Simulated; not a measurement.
# Ga$_{8}$SiN$_{8}$: geometry relaxation (part 1 of 3)

System: Ga$_{8}$SiN$_{8}$ (slab, 17 atoms in the cell).
Method: DFT PBE, scalar-relativistic, plane waves, PAW, PAW set soft_1, spin-polarised.

The structure derives from an entry of the Crystallography Open Database. The input holds or restrains some coordinates. Forces given for the steps count only the free coordinates.

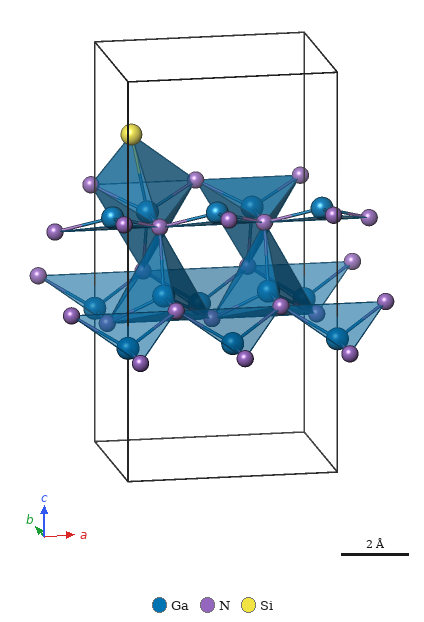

Figure 1. The structure as given in the input (polyhedral view of the cell of the calculation, with the vacuum cut short, seen slightly off an axis; polyhedra are completed across the faces of the cell). An atom can appear more than once, as a periodic image.

**Input file**
```yaml
crystal:
  lattice:
    - [6.4373054514, 0.0, 0.0]
    - [0.0, 5.2434880734, 0.0]
    - [0.0, 0.0, 19.1910778269]
  atoms:
    - { symbol: Ga, position: [0.0, 0.0008659249, 0.2084301901] }
    - { symbol: Ga, position: [0.5, 0.0008659249, 0.2084301901] }
    - { symbol: "N", position: [0.0, 0.6241340751, 0.2084301901] }
    - { symbol: "N", position: [0.5, 0.6241340751, 0.2084301901] }
    - { symbol: Ga, position: [0.25, 0.5008659249, 0.2568456578] }
    - { symbol: Ga, position: [0.75, 0.5008659249, 0.2568456578] }
    - { symbol: "N", position: [0.25, 0.1241340751, 0.2568456578] }
    - { symbol: "N", position: [0.75, 0.1241340751, 0.2568456578] }
    - { symbol: Ga, position: [0.25, 0.9918618156, 0.3610150164] }
    - { symbol: Ga, position: [0.75, 0.9918618156, 0.3610150164] }
    - { symbol: "N", position: [0.25, 0.6214454689, 0.360282998] }
    - { symbol: "N", position: [0.75, 0.6214454689, 0.360282998] }
    - { symbol: Ga, position: [0.0, 0.4623164221, 0.3897090819] }
    - { symbol: Ga, position: [0.5, 0.4623164221, 0.3897090819] }
    - { symbol: "N", position: [0.0, 0.1155219646, 0.4007632034] }
    - { symbol: "N", position: [0.5, 0.1155219646, 0.4007632034] }
    - { symbol: Si, position: [0.1666666667, 0.9488552979, 0.4902193106], spin: 2.0 }
basis:
  ecutwfc: 420
kpoints:
  mp_grid: { grid: [4, 5, 1] }
hamiltonian:
  xc: pbe
  pseudopotentials: { kind: paw, paw: { folder: soft_1 } }
scf:
  occupations: { method: gaussian, width: 0.05 }
output:
  forces: true
  eigenvalues: true
  populations: true
  write_density: true
  write_potential: true
  elf: true
  volumetric_format: npy
magnetization:
  spin_polarized: true
relax:
  adjacent_minimum: "off"
  f_tol: 0.025
  max_steps: 16
  constraints:
    - { sites: [0, 1, 2, 3, 4, 5, 6, 7, 8, 9, 10, 11, 12, 13, 14, 15] }
    - { sites: [16], fix: xy }
efield:
  axis: 3
  dipole_correction: true
  ramp_width: 0.04
```

Hardware: 4 threads of Arm Neoverse V2, 24 GiB of memory available, shared host.

Command:
```bash
dft run input.yaml --threads 4 --pin off --max-ram 12288MiB --backend cpu --events-out ev --progress --plain --runs-dir out
```

**What the program printed**
```
Engine: dft, aarch64-unknown-linux-gnu
Pseudopotentials: kind: paw
Pseudopotential: Ga, paw, valence charge 13, recommended cutoff 420 eV (normal), [file]
Pseudopotential: N, paw, valence charge 5, recommended cutoff 420 eV (normal), [file]
Pseudopotential: Si, paw, valence charge 4, recommended cutoff 420 eV (normal), [file]
Functional definition: PBE
  parameter kappa = 0.804
  parameter beta = 0.06672455060314922
  exchange = pbe_x(kappa = kappa, mu = beta*pi^2/3)
  correlation = pbe_c(beta = beta)
Crystal: 17 atoms, lattice volume = 647.774 Å³
Basis set: ecut = 420 eV, 12697 PW (Γ), exchange–correlation on 90×72×270 points (8 copies of the dense FFT grid, shifted against one another)
Bands: 92, of which v1, the nominal top of the filled ones, is band 74 counted from 1 (73 counted from 0)
Symmetry: 1 space group operations
k-points: 11 of 20 (time reversal used)
Non-local potential: Ga, projectors of the file, l = 0: 2, l = 1: 2, l = 2: 3, l = 3: 1
Non-local potential: N, projectors of the file, l = 0: 2, l = 1: 2, l = 2: 1
Non-local potential: Si, projectors of the file, l = 0: 2, l = 1: 2, l = 2: 1
PAW form: soft (Blöchl's): semilocal exchange-correlation on the pseudo side does not see the compensation charge
PAW one-centre angular grid: Ga, 590 points (default); XC on 64 Gauss nodes
PAW one-centre angular grid: N, 110 points (default); XC on 64 Gauss nodes
PAW one-centre angular grid: Si, 110 points (default); XC on 64 Gauss nodes
Initial density: superposition of atomic densities (neutral atoms: chi_scale 0, normalization atom)
Starting moments: Σ|m| = 2 μB on 1 of 17 sites
Initial wavefunctions: pseudopotential atomic-orbital guess
Functional: x = pbe(κ = 0.804, μ = 0.2195149727645171), c = pbe(β = 0.06672455060314922)
SCF iter   1: F=—  HF=-33987.806843 eV  |F-HF|=—  |Δ(HF+E_count)|=         —  Δρ=4.72e-2 (↑4.72e-2 ↓4.59e-2)  dr2=8.05e1  dr2_m=2.39e-1  M=0.766 μB ∫|m|=0.845 μB  β_m=0.30  ethr=3.10e-3  p=-0.000 e·Å  D=-6.24e-6 V/Å  ΔV_dip=0.00 eV  dr2_dipole=2.97e0  V_vac-E_F(+/−)=5.86/5.86 eV  ⟨swp⟩=7.1  Hψ=8414  notcnv=0  defer=63
efield: sawtooth ramp at fractional position 0.8293 (placed from the atoms, in the widest stretch of the axis that holds none; the zero of the levels goes with the place), width 0.0400; the density the first Hamiltonian is built on has a dipole p = -0.000 e·Å; the dipole correction subtracts the counter field D = -6.24e-6 V/Å, which shifts the + side's vacuum level by +0.00 eV against the − side's; the planar-averaged density in the ramp window peaks in size at 5.3e-6 e/Å³
preconditioner: auto → LDOS  [metal: Δε(μ)=0.014 eV  Ē_g=14.908 eV  σ=0.050 eV  W_gap=0.15  n_scr=102 (ndim 8)  ℏωp=17.7 eV  f_vac=0.588  D(μ)=5.32/eV (n_scr^D=18)]
spin=Collinear: LDOS preconditioning applied to the charge; magnetization (m = ρ↑ − ρ↓) channel mixes plain (no charge-response kernel on spin).
SCF iter   2: F=—  HF=-33975.395936 eV  |F-HF|=—  |Δ(HF+E_count)|=    1.24e1  Δρ=2.72e-2 (↑2.72e-2 ↓2.61e-2)  dr2=3.03e1  dr2_m=9.34e-2  M=1.068 μB ∫|m|=1.124 μB  β_m=0.30  ethr=3.10e-3  p=0.056 e·Å  D=1.57e-2 V/Å  ΔV_dip=-0.30 eV  dr2_dipole=1.10e0  V_vac-E_F(+/−)=5.30/5.61 eV  ⟨swp⟩=3.0  Hψ=4177  notcnv=0  defer=266  κ⁻¹=1.0e0(r=1)
preconditioner: auto → Resta (q_TF=auto, 2.133 Å⁻¹)  ε∞=2.4  [insulator: Δε(μ)=0.059 eV  Ē_g=15.090 eV  σ=0.050 eV  W_gap=0.57  n_scr=102 (ndim 8)  ℏωp=17.7 eV  f_vac=0.591  D(μ)=3.84/eV (n_scr^D=12)  ε∞_Penn≈2.4  vacuum switching on, ρ_ref=1.7e-2 e/Å³]
spin=Collinear: Resta preconditioning applied to the charge; magnetization (m = ρ↑ − ρ↓) channel mixes plain (no charge-response kernel on spin).
SCF iter   3: F=—  HF=-33969.291979 eV  |F-HF|=—  |Δ(HF+E_count)|=    6.10e0  Δρ=1.06e-2 (↑1.06e-2 ↓1.05e-2)  dr2=3.01e0  dr2_m=3.59e-2  M=1.899 μB ∫|m|=1.936 μB  β_m=0.30  ethr=3.10e-3  p=0.242 e·Å  D=6.75e-2 V/Å  ΔV_dip=-1.30 eV  dr2_dipole=6.11e-1  V_vac-E_F(+/−)=4.07/5.37 eV  ⟨swp⟩=3.3  Hψ=4283  notcnv=0  defer=276  κ⁻¹=5.7e-2(r=2)
SCF iter   4: F=—  HF=-33969.016117 eV  |F-HF|=—  |Δ(HF+E_count)|=   2.76e-1  Δρ=7.32e-3 (↑7.32e-3 ↓6.73e-3)  dr2=2.58e0  dr2_m=2.87e-2  M=1.154 μB ∫|m|=1.288 μB  β_m=0.30  ethr=2.03e-3  p=-0.020 e·Å  D=-5.57e-3 V/Å  ΔV_dip=0.11 eV  dr2_dipole=7.66e-1  V_vac-E_F(+/−)=4.36/4.26 eV  ⟨swp⟩=2.1  Hψ=2515  notcnv=0  defer=284  κ⁻¹=3.9e-2(r=3)
SCF iter   5: F=—  HF=-33968.832432 eV  |F-HF|=—  |Δ(HF+E_count)|=   1.84e-1  Δρ=4.34e-3 (↑4.34e-3 ↓4.30e-3)  dr2=3.85e-1  dr2_m=1.10e-2  M=1.635 μB ∫|m|=1.699 μB  β_m=1.00  ethr=1.74e-3  p=0.103 e·Å  D=2.87e-2 V/Å  ΔV_dip=-0.55 eV  dr2_dipole=5.61e-2  V_vac-E_F(+/−)=3.98/4.53 eV  ⟨swp⟩=3.0  Hψ=1944  notcnv=0  defer=284  κ⁻¹=2.9e-3(r=4)
SCF iter   6: F=—  HF=-33968.841304 eV  |F-HF|=—  |Δ(HF+E_count)|=   8.87e-3  Δρ=1.36e-3 (↑1.30e-3 ↓1.36e-3)  dr2=3.50e-2  dr2_m=1.13e-3  M=1.529 μB ∫|m|=1.639 μB  β_m=0.30  ethr=2.60e-4  p=0.036 e·Å  D=1.01e-2 V/Å  ΔV_dip=-0.19 eV  dr2_dipole=1.69e-3  V_vac-E_F(+/−)=3.98/4.17 eV  ⟨swp⟩=2.9  Hψ=3056  notcnv=0  defer=275  κ⁻¹=3.0e-4(r=5)
SCF iter   7: F=—  HF=-33968.846478 eV  |F-HF|=—  |Δ(HF+E_count)|=   5.17e-3  Δρ=6.80e-4 (↑6.65e-4 ↓6.80e-4)  dr2=7.82e-3  dr2_m=7.20e-4  M=1.531 μB ∫|m|=1.642 μB  β_m=1.20  ethr=2.36e-5  p=0.040 e·Å  D=1.13e-2 V/Å  ΔV_dip=-0.22 eV  dr2_dipole=3.02e-4  V_vac-E_F(+/−)=3.95/4.17 eV  ⟨swp⟩=2.0  Hψ=2452  notcnv=0  defer=275
Mixer restart at iter 7: flushing history
spin-set hold released at iteration 7 (site moments contracting): the magnetisation degrees of freedom join the quasi-Newton model from the next iteration; the mixer history was flushed
SCF iter   8: F=—  HF=-33968.849894 eV  |F-HF|=—  |Δ(HF+E_count)|=   3.42e-3  Δρ=4.46e-4 (↑4.43e-4 ↓4.46e-4)  dr2=4.46e-3  dr2_m=7.28e-5  M=1.540 μB ∫|m|=1.659 μB  β_m=1.20  ethr=5.28e-6  p=0.047 e·Å  D=1.31e-2 V/Å  ΔV_dip=-0.25 eV  dr2_dipole=3.69e-4  V_vac-E_F(+/−)=3.92/4.18 eV  ⟨swp⟩=2.0  Hψ=3188  notcnv=0  defer=275  κ⁻¹=1.0e0(r=1)
density mixer auto → broyden: no gap read (density of states about μ 0.41 of a free-electron gas's, 102 screened modes)
SCF iter   9: F=—  HF=-33968.850470 eV  |F-HF|=—  |Δ(HF+E_count)|=   5.76e-4  Δρ=3.26e-4 (↑3.26e-4 ↓3.26e-4)  dr2=2.81e-3  dr2_m=1.59e-5  M=1.527 μB ∫|m|=1.652 μB  β_m=1.20  ethr=3.01e-6  p=0.041 e·Å  D=1.14e-2 V/Å  ΔV_dip=-0.22 eV  dr2_dipole=2.50e-4  V_vac-E_F(+/−)=3.93/4.15 eV  ⟨swp⟩=1.7  Hψ=1892  notcnv=0  defer=275  κ⁻¹=1.2e-1(r=2)
SCF iter  10: F=—  HF=-33968.851332 eV  |F-HF|=—  |Δ(HF+E_count)|=   8.62e-4  Δρ=1.45e-4 (↑1.45e-4 ↓1.25e-4)  dr2=5.48e-4  dr2_m=2.36e-5  M=1.537 μB ∫|m|=1.663 μB  β_m=1.20  ethr=1.90e-6  p=0.044 e·Å  D=1.22e-2 V/Å  ΔV_dip=-0.23 eV  dr2_dipole=1.03e-4  V_vac-E_F(+/−)=3.91/4.14 eV  ⟨swp⟩=2.0  Hψ=2653  notcnv=0  defer=275  κ⁻¹=2.6e-2(r=3)
SCF iter  11: F=—  HF=-33968.851610 eV  |F-HF|=—  |Δ(HF+E_count)|=   2.79e-4  Δρ=5.32e-5 (↑5.30e-5 ↓5.32e-5)  dr2=7.80e-5  dr2_m=2.62e-6  M=1.532 μB ∫|m|=1.658 μB  β_m=1.20  ethr=3.71e-7  p=0.041 e·Å  D=1.14e-2 V/Å  ΔV_dip=-0.22 eV  dr2_dipole=4.09e-6  V_vac-E_F(+/−)=3.91/4.13 eV  ⟨swp⟩=2.0  Hψ=2466  notcnv=0  defer=275  κ⁻¹=8.6e-3(r=4)
SCF iter  12: F=—  HF=-33968.851660 eV  |F-HF|=—  |Δ(HF+E_count)|=   4.92e-5  Δρ=3.31e-5 (↑3.31e-5 ↓3.13e-5)  dr2=2.04e-5  dr2_m=1.67e-7  M=1.532 μB ∫|m|=1.657 μB  β_m=1.20  ethr=5.27e-8  p=0.041 e·Å  D=1.13e-2 V/Å  ΔV_dip=-0.22 eV  dr2_dipole=1.03e-6  V_vac-E_F(+/−)=3.91/4.13 eV  ⟨swp⟩=2.0  Hψ=3190  notcnv=0  defer=275  κ⁻¹=1.0e-3(r=5)
SCF iter  13: F=—  HF=-33968.851672 eV  |F-HF|=—  |Δ(HF+E_count)|=   1.26e-5  Δρ=1.62e-5 (↑1.56e-5 ↓1.62e-5)  dr2=4.30e-6  dr2_m=9.04e-8  M=1.533 μB ∫|m|=1.657 μB  β_m=1.20  ethr=1.06e-8  p=0.041 e·Å  D=1.14e-2 V/Å  ΔV_dip=-0.22 eV  dr2_dipole=6.61e-7  V_vac-E_F(+/−)=3.91/4.13 eV  ⟨swp⟩=27.0  Hψ=22419  notcnv=0  κ⁻¹=1.6e-4(r=6)
SCF iter  14: F=-33968.851678 eV  HF=-33968.851677 eV  |F-HF|=8.48e-7  |Δ(HF+E_count)|=   4.57e-6  Δρ=6.63e-6 (↑6.63e-6 ↓6.37e-6)  dr2=6.36e-7  dr2_m=8.33e-9  M=1.533 μB ∫|m|=1.657 μB  ethr=2.91e-9  p=0.040 e·Å  D=1.13e-2 V/Å  ΔV_dip=-0.22 eV  dr2_dipole=2.55e-9  V_vac-E_F(+/−)=3.91/4.12 eV  ⟨swp⟩=15.1  Hψ=17397  notcnv=0
SCF 1 converged in 14 iterations: F = -33968.851678 eV  dr2 = 6.36e-7
  greatest PAW one-centre occupation: 0.996 electrons in one spin orbital (limit 2), on the Ga atom at site 4 (counted from 0), in its partial waves of l = 2
relax step   1: F+E_penalty+E_count = -33968.85167776 eV  Δ(F+E_penalty+E_count) = +0.000e0 eV  max|allowed force component| = 1.953e-1 eV/Å  Δτ_max = 0.0000 Å  (14 SCF iters, dr2 threshold 1.56e-5 eV, accepted)
Initial density: handed on by an earlier stage of this run
Starting moments: Σ|m| = 2 μB on 1 of 17 sites; this step starts from the density that it was given
Initial wavefunctions: those handed on with the density
iter 1 solved again at ethr=2.72e-7 eV; its pass at ethr=3.10e-3 eV (dr2=4.03e-4 eV) is discarded
SCF iter   1: F=—  HF=-33968.854306 eV  |F-HF|=—  |Δ(HF+E_count)|=         —  Δρ=1.42e-4 (↑1.42e-4 ↓1.27e-4)  dr2=4.53e-4  dr2_m=6.30e-5  M=1.538 μB ∫|m|=1.662 μB  β_m=1.20  ethr=2.72e-7  p=0.040 e·Å  D=1.13e-2 V/Å  ΔV_dip=-0.22 eV  dr2_dipole=1.33e-5  V_vac-E_F(+/−)=3.91/4.13 eV  ⟨swp⟩=2.6  Hψ=6247  notcnv=0  defer=277
efield: sawtooth ramp at fractional position 0.8293 (handed on by an earlier solve), width 0.0400; the density the first Hamiltonian is built on has a dipole p = 0.040 e·Å; the dipole correction subtracts the counter field D = 1.13e-2 V/Å, which shifts the + side's vacuum level by -0.22 eV against the − side's; the planar-averaged density in the ramp window peaks in size at 5.6e-6 e/Å³
preconditioner: auto → LDOS  [metal: Δε(μ)=0.017 eV  Ē_g=14.752 eV  σ=0.050 eV  W_gap=0.19  n_scr=102 (ndim 8)  ℏωp=17.7 eV  f_vac=0.605  D(μ)=5.54/eV (n_scr^D=22)]
spin=Collinear: LDOS preconditioning applied to the charge; magnetization (m = ρ↑ − ρ↓) channel mixes plain (no charge-response kernel on spin).
SCF iter   2: F=—  HF=-33968.854506 eV  |F-HF|=—  |Δ(HF+E_count)|=   2.01e-4  Δρ=6.95e-5 (↑6.66e-5 ↓6.95e-5)  dr2=1.92e-4  dr2_m=4.35e-6  M=1.543 μB ∫|m|=1.666 μB  β_m=0.37  ethr=2.72e-7  p=0.041 e·Å  D=1.13e-2 V/Å  ΔV_dip=-0.22 eV  dr2_dipole=1.07e-5  V_vac-E_F(+/−)=3.91/4.13 eV  ⟨swp⟩=2.0  Hψ=2358  notcnv=0  defer=277
density mixer auto → msr1: a metal under ldos (density of states about μ 0.41 of a free-electron gas's, 102 screened modes)
SCF iter   3: F=—  HF=-33968.854490 eV  |F-HF|=—  |Δ(HF+E_count)|=   1.65e-5  Δρ=5.08e-5 (↑4.81e-5 ↓5.08e-5)  dr2=1.03e-4  dr2_m=3.48e-6  M=1.545 μB ∫|m|=1.668 μB  β_m=0.68  ethr=1.30e-7  p=0.040 e·Å  D=1.12e-2 V/Å  ΔV_dip=-0.22 eV  dr2_dipole=1.97e-5  V_vac-E_F(+/−)=3.92/4.13 eV  ⟨swp⟩=2.0  Hψ=2142  notcnv=0  defer=277
SCF iter   4: F=—  HF=-33968.854494 eV  |F-HF|=—  |Δ(HF+E_count)|=   4.06e-6  Δρ=2.57e-5 (↑2.40e-5 ↓2.57e-5)  dr2=3.16e-5  dr2_m=7.37e-7  M=1.545 μB ∫|m|=1.668 μB  β_m=0.72  ethr=6.97e-8  p=0.040 e·Å  D=1.11e-2 V/Å  ΔV_dip=-0.21 eV  dr2_dipole=7.16e-6  V_vac-E_F(+/−)=3.92/4.13 eV  ⟨swp⟩=2.0  Hψ=2117  notcnv=0  defer=277
SCF iter   5: F=—  HF=-33968.854494 eV  |F-HF|=—  |Δ(HF+E_count)|=   5.11e-7  Δρ=8.42e-6 (↑7.23e-6 ↓8.42e-6)  dr2=2.44e-6  dr2_m=6.06e-8  M=1.545 μB ∫|m|=1.668 μB  β_m=0.67  ethr=2.13e-8  p=0.039 e·Å  D=1.09e-2 V/Å  ΔV_dip=-0.21 eV  dr2_dipole=4.01e-7  V_vac-E_F(+/−)=3.92/4.13 eV  ⟨swp⟩=2.0  Hψ=2367  notcnv=0  defer=277
iter 6 did not close the SCF: its close was put off for a magnetic moment that had not settled (scf_convergence_deferred on its scf_iter line)
SCF iter   6: F=-33968.854495 eV  HF=-33968.854495 eV  |F-HF|=4.34e-7  |Δ(HF+E_count)|=   6.58e-7  Δρ=3.62e-6 (↑3.10e-6 ↓3.62e-6)  dr2=1.95e-7  dr2_m=2.64e-8  M=1.545 μB ∫|m|=1.668 μB  β_m=0.65  ethr=1.61e-9  p=0.039 e·Å  D=1.09e-2 V/Å  ΔV_dip=-0.21 eV  dr2_dipole=5.63e-9  V_vac-E_F(+/−)=3.92/4.13 eV  ⟨swp⟩=18.6  Hψ=19566  notcnv=0
SCF iter   7: F=-33968.854495 eV  HF=-33968.854495 eV  |F-HF|=9.58e-8  |Δ(HF+E_count)|=   4.21e-7  Δρ=1.88e-6 (↑1.88e-6 ↓1.71e-6)  dr2=9.49e-8  dr2_m=1.04e-8  M=1.545 μB ∫|m|=1.667 μB  ethr=1.32e-10  p=0.039 e·Å  D=1.09e-2 V/Å  ΔV_dip=-0.21 eV  dr2_dipole=1.71e-8  V_vac-E_F(+/−)=3.92/4.13 eV  ⟨swp⟩=11.1  Hψ=15488  notcnv=0
SCF 2 converged in 7 iterations: F = -33968.854495 eV  dr2 = 9.49e-8
relax step   2: F+E_penalty+E_count = -33968.85449533 eV  Δ(F+E_penalty+E_count) = -2.818e-3 eV  max|allowed force component| = 1.042e-1 eV/Å  Δτ_max = 0.0189 Å  (7 SCF iters, dr2 threshold 2.38e-6 eV, accepted)
```

Timing: the PBE relaxation behind this (17 atoms in its input) took 3 min of wall time on 4 threads of Arm Neoverse V2. The machine was shared, and the program was a development build.
